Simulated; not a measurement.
# C₂H₉BSSi: single points with varied inputs, part 2 of 2

Gaussian basis; the settings change from run to run.

## 7. wB97X/def2-SVP

Options: charge +1, multiplicity 2, coordinates scaled by 0.96, the search for lower states set to light.

The input, in.yaml:

```yaml
crystal:
  periodic: [false, false, false]
  atoms:
    - {symbol: B, position_ang: [-0.623371, 1.724292, -0.523179]}
    - {symbol: Si, position_ang: [-0.067175, 0.097285, 0.204112]}
    - {symbol: C, position_ang: [1.364965, -0.075214, 1.266496]}
    - {symbol: C, position_ang: [-0.942511, -1.456178, 0.009849]}
    - {symbol: S, position_ang: [0.628692, 0.762471, -1.748601]}
    - {symbol: H, position_ang: [-0.047174, 2.664697, -0.194911]}
    - {symbol: H, position_ang: [-1.647552, 1.829264, -1.032101]}
    - {symbol: H, position_ang: [1.050410, -0.196289, 2.261584]}
    - {symbol: H, position_ang: [1.947729, -0.907328, 1.007142]}
    - {symbol: H, position_ang: [1.961774, 0.784946, 1.223589]}
    - {symbol: H, position_ang: [-0.302016, -2.237993, -0.269639]}
    - {symbol: H, position_ang: [-1.708427, -1.369510, -0.700177]}
    - {symbol: H, position_ang: [-1.387047, -1.718062, 0.925262]}
    - {symbol: H, position_ang: [-0.240873, 0.069586, -2.401587]}
basis:
  gaussian: {orbitals: def2-SVP}
total_charge: 1
magnetization: {spin_polarized: true, initial_magnetization: 1}
hamiltonian: {xc: {name: wB97X}}
scf: {lower_state_search: light}
output: {forces: true}
```

Started as:

```bash
> dft run in.yaml --threads 4 --pin off --events-out ev --progress --plain --max-ram 10444MiB
```

What it wrote, shortened:

```text
Functional definition: wB97X
  name "wB97X"
  cite "Chai & Head-Gordon, J. Chem. Phys. 128, 084106 (2008) doi:10.1063/1.2834918"
  cite "Becke, J. Chem. Phys. 107, 8554 (1997) doi:10.1063/1.475007"
[...]
  # The coefficients of nought are those of the uniform gas.
[...]
      + exact_x_lr(omega)
[...]
      + integral(e_c_pw_opposite_spin*poly(b97_u_opposite, 1, cos1, cos2, cos3, cos4))
1224 factors; integrals over basis functions are off by at most 1.3e-3 eV
409 factors; integrals over basis functions are off by at most 6.8e-6 eV
[...]
mean field -21592.45170405 eV, -793.5079642344 hartree, gradient 8.2e-5 eV, S^2 0.754399; 0 other end points of the search recorded, 0 dependent functions left out
[...]
reference -21592.45167265 eV, -793.5079630805 hartree; 28, 27 occupied and 95, 96 virtual orbitals, 1224 factors
Total energy: -21592.45167265 eV, -793.5079630805 hartree
[...]
Atom 4 at     0.628692     0.762471    -1.748601 Å, force     1.092850     1.432371     0.636355 eV/Å
Atom 5 at    -0.047174     2.664697    -0.194911 Å, force     0.739550     0.907996     1.287291 eV/Å
Atom 6 at    -1.647552     1.829264    -1.032101 Å, force    -1.591714    -0.243639    -0.128588 eV/Å
Atom 7 at     1.050410    -0.196289     2.261584 Å, force    -0.499871    -0.265271     1.974343 eV/Å
Atom 8 at     1.947729    -0.907328     1.007142 Å, force     0.940596    -1.740146    -0.750639 eV/Å
Atom 9 at     1.961774     0.784946     1.223589 Å, force     1.310170     1.644809     0.047332 eV/Å
Atom 10 at    -0.302016    -2.237993    -0.269639 Å, force     1.520571    -1.376625    -0.534208 eV/Å
Atom 11 at    -1.708427    -1.369510    -0.700177 Å, force    -1.595571    -0.031713    -1.374287 eV/Å
Atom 12 at    -1.387047    -1.718062     0.925262 Å, force    -0.882696    -0.610679     1.744645 eV/Å
Atom 13 at    -0.240873     0.069586    -2.401587 Å, force    -1.304435    -1.013128    -1.117067 eV/Å
Dipole moment:    -0.169932    -0.216677     0.066446 e Å
```

It took 11 s on 4 threads of Arm Neoverse V1, shared host; peak memory 0.58 GiB.

Largest force 4.372 eV/Å, ⟨S²⟩ 0.754.

## 8. r2SCANh/6-31G*

This run has multiplicity 3, coordinates scaled by 0.96, a point charge of 0.50 e beside it.

Edit in.yaml of step 7 so:

```diff
@@ -18,7 +18,5 @@
 basis:
-  gaussian: {orbitals: def2-SVP}
-total_charge: 1
-magnetization: {spin_polarized: true, initial_magnetization: 1}
-hamiltonian: {xc: {name: wB97X}}
-scf: {lower_state_search: light}
+  gaussian: {orbitals: "6-31G*", point_charges: [{charge: 0.50, position_ang: [6.771, -0.692, 0.967]}]}
+magnetization: {spin_polarized: true, initial_magnetization: 2}
+hamiltonian: {xc: {name: r2SCANh}}
 output: {forces: true}
```

Launched as before.

What it wrote, shortened:

```text
Functional definition: r2SCANh
  name "r2SCANh"
  cite "Bursch, Neugebauer, Ehlert & Grimme, J. Chem. Phys. 156, 134105 (2022) doi:10.1063/5.0086040"
  cite "Furness, Kaplan, Ning, Perdew & Sun, J. Phys. Chem. Lett. 11, 8208 (2020) doi:10.1021/acs.jpclett.0c02405"
  cite "Furness, Kaplan, Ning, Perdew & Sun, J. Phys. Chem. Lett. 11, 9248 (2020) doi:10.1021/acs.jpclett.0c03077"
  parent r2scan
[...]
1043 factors; integrals over basis functions are off by at most 7.3e-4 eV
[...]
mean field -21600.64655240 eV, -793.8091193565 hartree, gradient 4.7e-5 eV, S^2 2.008550; 1 other end points of the search recorded, 0 dependent functions left out
[...]
reference -21600.64656250 eV, -793.8091197276 hartree; 29, 27 occupied and 72, 74 virtual orbitals, 1043 factors
Total energy: -21600.64656250 eV, -793.8091197276 hartree
[...]
Atom 4 at     0.628692     0.762471    -1.748601 Å, force     3.076025     1.852045    -2.465434 eV/Å
Atom 5 at    -0.047174     2.664697    -0.194911 Å, force     0.598928     0.718295     1.151087 eV/Å
Atom 6 at    -1.647552     1.829264    -1.032101 Å, force    -1.403586    -0.143663    -0.063334 eV/Å
Atom 7 at     1.050410    -0.196289     2.261584 Å, force    -0.438595    -0.172352     1.469825 eV/Å
Atom 8 at     1.947729    -0.907328     1.007142 Å, force     1.153346    -1.528163    -0.622883 eV/Å
Atom 9 at     1.961774     0.784946     1.223589 Å, force     1.217721     1.464152     0.027146 eV/Å
Atom 10 at    -0.302016    -2.237993    -0.269639 Å, force     1.208721    -1.412935    -0.696735 eV/Å
Atom 11 at    -1.708427    -1.369510    -0.700177 Å, force    -1.399799    -0.072692    -1.254594 eV/Å
Atom 12 at    -1.387047    -1.718062     0.925262 Å, force    -0.697596    -0.486290     1.301060 eV/Å
Atom 13 at    -0.240873     0.069586    -2.401587 Å, force    -1.453215    -0.988740    -0.631336 eV/Å
Dipole moment:    -0.042821    -0.305254    -0.234741 e Å
```

Run time: 6.5 s. Hardware: 4 threads of Arm Neoverse V1, shared host; peak memory 0.38 GiB.

Largest force 5.578 eV/Å, dipole 1.86 D, ⟨S²⟩ 2.009.

## 9. CAM-B3LYP/ANO-RCC-VTZP

Set apart from the defaults: unrestricted orbitals, density fitting with def2-universal-jkfit, high accuracy, the search for lower states set to full.

The input, in.yaml:

```yaml
crystal:
  periodic: [false, false, false]
  atoms:
    - {symbol: B, position_ang: [-0.649344, 1.796138, -0.544978]}
    - {symbol: Si, position_ang: [-0.069974, 0.101339, 0.212616]}
    - {symbol: C, position_ang: [1.421838, -0.078348, 1.319267]}
    - {symbol: C, position_ang: [-0.981782, -1.516852, 0.010259]}
    - {symbol: S, position_ang: [0.654888, 0.794241, -1.821459]}
    - {symbol: H, position_ang: [-0.049139, 2.775726, -0.203032]}
    - {symbol: H, position_ang: [-1.716200, 1.905483, -1.075105]}
    - {symbol: H, position_ang: [1.094177, -0.204468, 2.355816]}
    - {symbol: H, position_ang: [2.028885, -0.945134, 1.049107]}
    - {symbol: H, position_ang: [2.043514, 0.817652, 1.274572]}
    - {symbol: H, position_ang: [-0.314600, -2.331243, -0.280874]}
    - {symbol: H, position_ang: [-1.779611, -1.426573, -0.729351]}
    - {symbol: H, position_ang: [-1.444841, -1.789648, 0.963815]}
    - {symbol: H, position_ang: [-0.250910, 0.072486, -2.501654]}
basis:
  gaussian: {orbitals: ANO-RCC-VTZP, fitting: {mean_field: def2-universal-jkfit}}
magnetization: {spin_polarized: true, initial_magnetization: 0}
hamiltonian: {xc: {name: CAM-B3LYP}}
accuracy: high
scf: {lower_state_search: full}
output: {forces: true}
```

The command is unchanged.

What it wrote, shortened:

```text
Functional definition: CAM-B3LYP
  name "CAM-B3LYP"
  cite "Yanai, Tew & Handy, Chem. Phys. Lett. 393, 51 (2004) doi:10.1016/j.cplett.2004.06.011"
  cite "Iikura, Tsuneda, Yanai & Hirao, J. Chem. Phys. 115, 3540 (2001) doi:10.1063/1.1383587"
  cite "Becke, Phys. Rev. A 38, 3098 (1988) doi:10.1103/PhysRevA.38.3098"
  cite "Lee, Yang & Parr, Phys. Rev. B 37, 785 (1988) doi:10.1103/PhysRevB.37.785"
  cite "Vosko, Wilk & Nusair, Can. J. Phys. 58, 1200 (1980) doi:10.1139/p80-159"
[...]
  # Exact exchange under (alpha + beta erf(omega r))/r, Becke's under what is left of 1/r.
[...]
643 factors; integrals over basis functions are off by at most 9.3e-1 eV
643 factors; integrals over basis functions are off by at most 2.9e-4 eV
[...]
mean field -21658.76432187 eV, -795.9449079909 hartree, gradient 8.9e-8 eV, S^2 0.000000; 0 other end points of the search recorded, 0 dependent functions left out
[...]
Atom 4 at     0.654888     0.794241    -1.821459 Å, force     0.040228    -0.108551    -0.244741 eV/Å
Atom 5 at    -0.049139     2.775726    -0.203032 Å, force    -0.110518    -0.139189    -0.053008 eV/Å
Atom 6 at    -1.716200     1.905483    -1.075105 Å, force     0.166497    -0.005950     0.085007 eV/Å
Atom 7 at     1.094177    -0.204468     2.355816 Å, force     0.051785     0.010856    -0.100517 eV/Å
Atom 8 at     2.028885    -0.945134     1.049107 Å, force    -0.057088     0.094756     0.036441 eV/Å
Atom 9 at     2.043514     0.817652     1.274572 Å, force    -0.054134    -0.100457     0.012501 eV/Å
Atom 10 at    -0.314600    -2.331243    -0.280874 Å, force    -0.078998     0.080943     0.030090 eV/Å
Atom 11 at    -1.779611    -1.426573    -0.729351 Å, force     0.084006    -0.024015     0.077742 eV/Å
Atom 12 at    -1.444841    -1.789648     0.963815 Å, force     0.042601     0.013262    -0.105605 eV/Å
Atom 13 at    -0.250910     0.072486    -2.501654 Å, force     0.080456     0.054208     0.013174 eV/Å
Dipole moment:     0.060699    -0.581142     0.152674 e Å
```

Run time: 31 s. Hardware: 4 threads of Arm Neoverse V1, shared host; peak memory 1.3 GiB.

Largest force 0.271 eV/Å, dipole 2.90 D, ⟨S²⟩ 0.000.

## 10. The runs in one table

```tsv
level	charge	multiplicity	geometry	functions	energy (eV)	time
LC-wPBE/6-31G	0	1	relaxed	71	-21599.808	1.4 s
RPA/cc-pVTZ	0	1	shaken	284	-21581.927	2.2 s
HF/def2-TZVP	0	3	relaxed	221	-21552.245	8.5 s
r2SCAN0/6-31++G**	0	1	shaken	157	-21603.330	14 s
wPBEh/6-31++G**	0	1	relaxed, point charge	157	-21600.699	5.5 s
wB97X/def2-SVP	1	2	scaled	123	-21592.452	11 s
r2SCANh/6-31G*	0	3	scaled, point charge	101	-21600.647	6.5 s
CAM-B3LYP/ANO-RCC-VTZP	0	1	relaxed	284	-21658.764	31 s
```

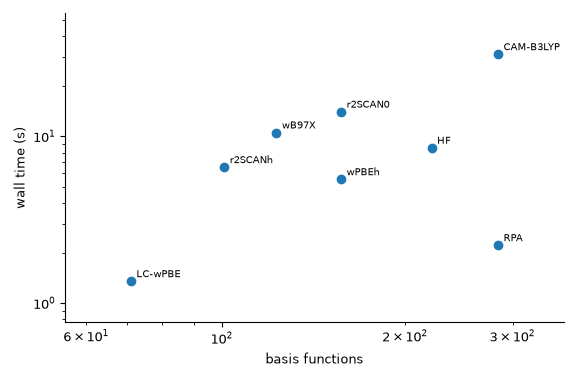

Wall time against the number of basis functions (shared host).

## 11. What came out

This closing draws on all 2 parts.

| quantity | value |
| --- | --- |
| runs | 8 |
| quickest | LC-wPBE/6-31G, 1.4 s |
| slowest | CAM-B3LYP/ANO-RCC-VTZP, 31 s |
| spread of total energies, same state and geometry | 59.0 eV |
| dipole, same state and geometry | 2.90 to 3.43 D |

What this shows: Run time spans a factor of 23, from LC-wPBE/6-31G to CAM-B3LYP/ANO-RCC-VTZP. The jobs differ in tasks and options as well as level. Total energies at one charge and spin differ by 59 eV between levels, so only differences within one level mean anything. Some of these runs are scalar-relativistic and others not, which shifts the totals of all-electron atoms past neon by several eV an atom and more; core potentials, where a basis has them, take the core out of the total altogether. At the PBE0-D4/def2-TZVP geometry and in the same state, the sound runs without point charges leave forces up to 1.06 eV/Å (LC-wPBE/6-31G).
